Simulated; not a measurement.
# Cost against accuracy in the optics of ZnBr2 (model structure)

Settings are changed, step by step, from a base run on ZnBr2 (model structure). The structure is a model built here, which may or may not match a known phase.

Program: an electronic-structure code. Level of theory: DFT, PBE, plane-wave PAW, default files, scalar-relativistic, independent-particle optical response without local fields. Results are calculated unless marked as measured.

### 1. Set-up

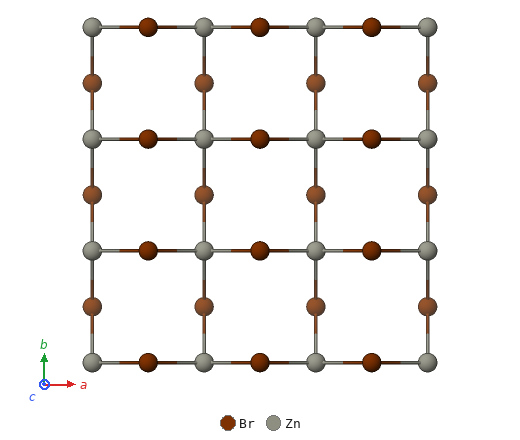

The starting structure, seen from above (bromine brown, zinc grey). 3×3×1 cells are drawn. Some periodic images of atoms are drawn too.

The cell holds 3 atoms: 2 Br and 1 Zn. Its edges and angles: a = 4.068 Å, b = 4.068 Å, c = 29.665 Å, α = 90.0°, β = 90.0°, γ = 90.0°. All Cl replaced by Br in a single layer of ZnCl2. Vacuum lies along c. The height across the vacuum is the one that the program set for its solve, not the one typed.

### 2. Relaxation

The structure was built or cut out here, so it is relaxed before any spectrum is computed.

This step: DFT, PBE, plane-wave PAW, default files, scalar-relativistic, relaxation.

Contents of input.yaml:

```yaml
crystal:
  lattice:
    - [4.06773006, 0.0, 0.0]
    - [0.0, 4.06773006, 0.0]
    - [0.0, 0.0, 18.6675]
  atoms:
    - { symbol: Br, position: [0.5, 0.0, 0.57854864] }
    - { symbol: Br, position: [0.0, 0.5, 0.42145136] }
    - { symbol: Zn, position: [0.0, 0.0, 0.5] }
  periodic: [true, true, false]
kpoints:
  mp_grid: { grid: [7, 7, 1] }
scf:
  occupations: { method: fermi_dirac, width: 0.05 }
hamiltonian:
  xc: pbe
  pseudopotentials: { kind: paw }
output:
  forces: true
  stress: true
relax:
  f_tol: 0.02
  max_steps: 50
  cell: {}
```

The run is started by

```sh
> dft run input.yaml --threads 4 --pin off --max-ram 8192MiB --backend cpu --events-out ev --progress --plain --runs-dir out
```

Numbers of over 12 decimals in the logs are rounded to 6 here.

Log:

```text
[...]
--- Relaxed structure (5 steps of the walk, 5 accepted, 1 SCFs on fresh bases) ---
  F+E_penalty+E_count = -8888.09469915 eV   max|allowed force component| = 2.921e-4 eV/Å   (the final SCF, on the basis selected at the relaxed cell)
  cell:  # Å, volume = 453.9074 Å³
    - [3.911648, 0, 0]
    - [0, 3.911648, 0.0]
    - [0, 0.0, 29.665227]
  atoms:
    - { symbol: Br, position: [0.5, 0, 0.364580] }
    - { symbol: Br, position: [0, 0.5, 0.264692] }
    - { symbol: Zn, position: [0, 0, 0.314636] }
[key lines of the parts left out:]
SCF converged after 7 iterations
Free energy (F): -8888.094699 eV
Fermi energy:    -5.231978 eV
P = ½ c Tr σ = -0.0006 N/m
```

It took 8.7 s on 4 threads of Intel Xeon 6975P-C (Granite Rapids), shared host; peak memory 0.71 GiB; 31 s of CPU time.

With the open boundary the program solves in a cell lengthened to 29.7 Å along the normal; volumes below are of that cell.

Step by step:

| step | energy less that of the first step (eV) | largest force component (eV/Å) | volume (Å³) |
| --- | --- | --- | --- |
| 1 | 0.0000 | 0.2797 | 490.85 |
| 2 | -0.0312 | 0.0126 | 480.80 |
| 3 | -0.0441 | 0.0812 | 467.99 |
| 4 | -0.0511 | 0.0275 | 453.55 |
| 5 | -0.0512 | 0.0003 | 453.91 |
| 6* | -0.0497 | 0.0003 | 453.91 |

Relaxation steps marked * repeat the geometry before them on a plane-wave basis chosen anew for their cell, so energy and pressure can jump there.

Forces are held to the 8 operations that the run works with; a distortion that breaks them can't arise in this run.

| cell as run | before | after | change |
| --- | --- | --- | --- |
| a (Å) | 4.068 | 3.912 | -3.8 % |
| b (Å) | 4.068 | 3.912 | -3.8 % |

The atoms that moved most (Å, along periodic axes as changes of fractional coordinates times the final cell, across vacuum about the mean position):

```
atom     dx     dy      dz  length
 Br1  0.000  0.000   0.015   0.015
 Br2  0.000  0.000  -0.015   0.015
```

The relaxed structure:

```cif
data_structure
_symmetry_space_group_name_H-M 'P 1'
_symmetry_Int_Tables_number 1
_cell_length_a 3.9116
_cell_length_b 3.9116
_cell_length_c 29.6652
_cell_angle_alpha 90.000
_cell_angle_beta 90.000
_cell_angle_gamma 90.000
_cell_volume 453.91
loop_
_atom_site_label
_atom_site_type_symbol
_atom_site_fract_x
_atom_site_fract_y
_atom_site_fract_z
_atom_site_occupancy
Br1 Br 0.50000 0.00000 0.36458 1
Br2 Br 0.00000 0.50000 0.26469 1
Zn3 Zn 0.00000 0.00000 0.31464 1
```

The relaxation ends with a largest force component of 2.9e-4 eV/Å.

### 3. Spectrum

The spectrum is a sum over vertical transitions between filled and empty bands at the fixed density, so many empty bands are needed.

This step: DFT, PBE, plane-wave PAW, default files, scalar-relativistic, independent-particle optical response without local fields.

Contents of input.yaml:

```yaml
crystal:
  lattice:
    - [3.9116482286, 0.0, 0.0]
    - [0.0, 3.9116482286, 0.0]
    - [0.0, 0.0, 17.96]
  atoms:
    - { symbol: Br, position: [0.5, 0.0, 0.5824948286] }
    - { symbol: Br, position: [0.0, 0.5, 0.4175051714] }
    - { symbol: Zn, position: [0.0, 0.0, 0.5] }
kpoints:
  mp_grid: { grid: [7, 7, 1] }
scf:
  occupations: { method: fixed }
hamiltonian:
  xc: pbe
  pseudopotentials: { kind: paw }
output:
  optics:
    e_range: [0, 20]
    de: 0.05
    sigma: 0.05
    nscf_kmesh: { grid: [12, 12, 1] }
    bands: { spectra_wanted_up_to: 20 }
```

Log:

```text
[...]
Crystal: 3 atoms, lattice volume = 274.806 Å³
Basis set: ecut = 420 eV, 5437 PW (Γ)
Bands: 17, of which v1, the nominal top of the filled ones, is band 13 counted from 1 (12 counted from 0)
[...]
k-points: 10 of 49
[...]
SCF 1 converged in 10 iterations: F = -8888.094951 eV  dr2 = 1.14e-13
[...]
SCF converged after 10 iterations
Free energy (F): -8888.094951 eV
[...]
Fermi energy:    -4.081967 eV
[...]
(head of the table of spectra)
# eps_inf(xx yy zz) = 1.982056 1.982056 1.935059
# eps_inf_bands = all
# eps_inf_summed_bands(xx yy zz) = 1.969710 1.969710 1.922961
# eps_inf_completed(xx yy zz) = 1.982056 1.982056 1.935059
# k_sum = mesh_cells
# eps2_relative_error = 0.0006
# eps_inf_relative_error = 0.0042
# f_sum_n_eff(xx yy zz) = 16.671213 16.671213 16.737593 of n_electrons = 26.000000
# f_sum_n_eff_momentum_only(xx yy zz) = 16.051291 16.051291 16.078560
# n_bands = 89
# n_bands_set_by = photon_energy
# valid_up_to_ev = 27.102767
# evaluated_top_ev = 43.750000
# all_electron_strengths = true
# band_completion = completed
# lanczos_steps = 6
# wanted_up_to_ev = 20.000000
# change_inside_cells = 0.0003 (estimated)
```

Wall time 20 s (4 threads); peak memory 1.3 GiB; 78 s of CPU time.

Read-outs, printed or worked out from the files:

| Item | Value |
| --- | --- |
| static polarisability along x | 1.404 Å |
| onset (0.5 % absorbance, or the direct gap if higher) | 3.436 eV |
| strongest absorbance peak | 9.565 eV |
| peak absorbance | 20.65 % |
| least direct gap on the mesh | 3.436 eV |
| bands summed | 89 |
| spectra valid up to | 27.10 eV |
| program's estimate of the k-sum error in Im epsilon | 0.06 % |
| electrons in the f-sum | 16.67 |

The absorbance of the free sheet, E ∥ x or y has structure finer than the step of the table below, so its rows give means over 1 eV, whole bins alone (the curve runs from 0 to 20 eV). Peaks (eV: height): 5.1: 13.6, 6.5: 9.20, 7.0: 10.2, 7.5: 13.7, 7.8: 12.1, 8.4: 14.2, 9.6: 20.5.

Absorbance of the free sheet, E ∥ x or y against photon energy; means over each step:

| photon energy (eV) | absorbance of the free sheet, E ∥ x or y (%) |
| --- | --- |
| 2 | 0 |
| 3 | 0.0862 |
| 4 | 1.39 |
| 5 | 5.58 |
| 6 | 4.68 |
| 7 | 8.27 |
| 8 | 9.45 |
| 9 | 10.9 |
| 10 | 13.2 |
| 11 | 6.61 |
| 12 | 7.36 |
| 13 | 4.99 |
| 14 | 3.83 |
| 15 | 3.76 |
| 16 | 3.38 |
| 17 | 3.44 |
| 18 | 3.32 |
| 19 | 2.88 |

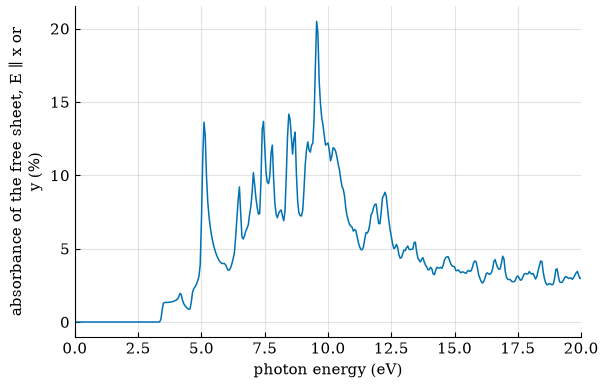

Absorbance of the free sheet, E ∥ x or y against photon energy.

### 4. Uniaxial strain, x +2.0 %

Deforming the cell changes overlaps and with them gaps and oscillator strengths.

Changes to input.yaml since step 3:

```diff
@@ -2,3 +2,3 @@
   lattice:
-    - [3.9116482286, 0.0, 0.0]
+    - [3.9898811932, 0.0, 0.0]
     - [0.0, 3.9116482286, 0.0]
```

Log:

```text
[...]
Crystal: 3 atoms, lattice volume = 280.302 Å³
Basis set: ecut = 420 eV, 5529 PW (Γ)
Bands: 17, of which v1, the nominal top of the filled ones, is band 13 counted from 1 (12 counted from 0)
[...]
k-points: 16 of 49
[...]
SCF 1 converged in 10 iterations: F = -8888.087120 eV  dr2 = 2.16e-12
[...]
SCF converged after 10 iterations
Free energy (F): -8888.087120 eV
[...]
Fermi energy:    -4.091155 eV
[...]
(head of the table of spectra)
# eps_inf(xx yy zz) = 1.986381 1.968874 1.926917
# eps_inf_bands = all
# eps_inf_summed_bands(xx yy zz) = 1.974242 1.956716 1.914984
# eps_inf_completed(xx yy zz) = 1.986381 1.968874 1.926917
# k_sum = mesh_cells
# eps2_relative_error = 0.0004
# eps_inf_relative_error = 0.0042
# f_sum_n_eff(xx yy zz) = 16.653456 16.658007 16.716807 of n_electrons = 26.000000
# f_sum_n_eff_momentum_only(xx yy zz) = 16.040960 16.050012 16.066886
# n_bands = 90
# n_bands_set_by = photon_energy
# valid_up_to_ev = 27.030271
# evaluated_top_ev = 43.650000
# all_electron_strengths = true
# band_completion = completed
# lanczos_steps = 6
# wanted_up_to_ev = 20.000000
# change_inside_cells = 0.0003 (estimated)
```

Elapsed: 35 s, on 4 threads; peak memory 1.6 GiB.

Numbers from this step:

```
static polarisability along x                         : 1.410 Å
onset (0.5 % absorbance, or the direct gap if higher) : 3.418 eV
strongest absorbance peak                             : 9.346 eV
peak absorbance                                       : 15.25 %
least direct gap on the mesh                          : 3.291 eV
bands summed                                          : 90
spectra valid up to                                   : 27.03 eV
program's estimate of the k-sum error in Im epsilon   : 0.04 %
electrons in the f-sum                                : 16.65
```

The atoms keep their fractional positions in the strained cell; they aren't relaxed.

The static polarisability goes from 1.40 to 1.41 Å, the least direct gap goes from 3.44 to 3.29 eV, the onset goes from 3.44 to 3.42 eV and the strongest peak goes from 9.56 to 9.35 eV, at 1.7 times the base run's time.

### 5. Summary of results

| Quantity | Value |
| --- | --- |
| static polarisability along x | 1.40 Å |
| onset (0.5 % absorbance, or the direct gap if higher) | 3.44 eV |
| strongest absorbance peak | 9.56 eV |
| peak absorbance | 20.7 % |

**Reading.** The static polarisability changes by under 1 % in “uniaxial strain, x +2.0 %”. In the base run the highest peak of the absorbance is 20.7 % of normally incident light, at 9.56 eV (E ∥ x, up to 20 eV). Excitons and phonon-assisted transitions are missing, and so are local fields; PBE gaps are as a rule too small, which pulls the onset down and the polarisability up. In the base run ε includes the program's bounded estimate of what the bands above those summed add. In the base run the cell is 18.0 Å high, and the in-plane polarisability is (ε − 1) times that height over 4π; a run in another cell uses its own height.

[Logs are printed without paths, hosts, clocks, repeated set-up lines and the standing remarks that a program may print on its own settings, such as how far it seeks lower states.]

[Hosts, paths, dates, database ids (printed as entryN), source tags and the programs' standing remarks are cut or masked in the printed files.]
